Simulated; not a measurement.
# ZnNi: substituted relatives

Computed with an electronic-structure code (DFT PBEsol, scalar-relativistic, plane waves, PAW, unless a step's input says otherwise).

## (1) The system as given

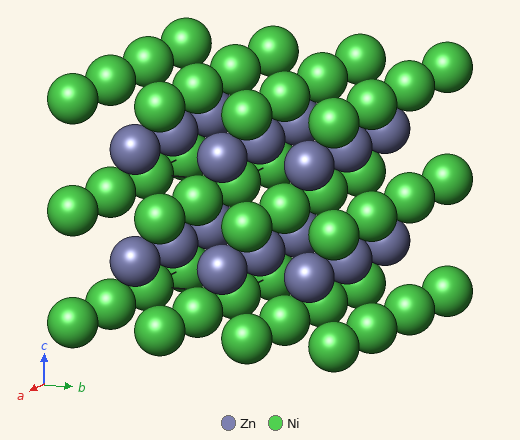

The starting structure, seen slightly off an axis (zinc blue, nickel green). 3×3×2 cells are drawn. Atoms on the faces are drawn again on the opposite ones.

Coordinates:

```cif
data_structure
_symmetry_space_group_name_H-M 'P 1'
_symmetry_Int_Tables_number 1
_cell_length_a 2.6685
_cell_length_b 2.6685
_cell_length_c 3.2208
_cell_angle_alpha 90.000
_cell_angle_beta 90.000
_cell_angle_gamma 90.000
_cell_volume 22.94
loop_
_atom_site_label
_atom_site_type_symbol
_atom_site_fract_x
_atom_site_fract_y
_atom_site_fract_z
_atom_site_occupancy
Zn1 Zn 0.50000 0.50000 0.50000 1
Ni1 Ni 0.00000 0.00000 0.00000 1
```

It is the result of an earlier relaxation at this level (volume 11.47 Å³/atom; gap on the mesh: none (metal)).

## (2) Swap Ni → Cd

ZnCd starts from the relaxed positions of ZnNi, with all lengths scaled by 1.054 from the atoms' radii.

## (3) A first look on a coarse mesh (ZnCd)

input.yaml

```yaml
crystal:
  lattice:
    - [2.8118073479, 0.0, 0.0]
    - [0.0, 2.8118073479, 0.0]
    - [0.0, 0.0, 3.3937265187]
  atoms:
    - { symbol: Zn, position: [0.5, 0.5, 0.5] }
    - { symbol: Cd, position: [0.0, 0.0, 0.0] }
basis:
  ecutwfc: 420
kpoints:
  mp_grid: { grid: [6, 6, 6] }
hamiltonian:
  xc: pbesol
scf:
  occupations: { method: gaussian, width: 0.1 }
output:
  forces: true
  stress: true
  eigenvalues: true
```

**Question.** How long does this run take on 1 thread of an Arm CPU, shared host, and how much memory does it need?

About 1.6 s, with a peak of 0.29 GiB.
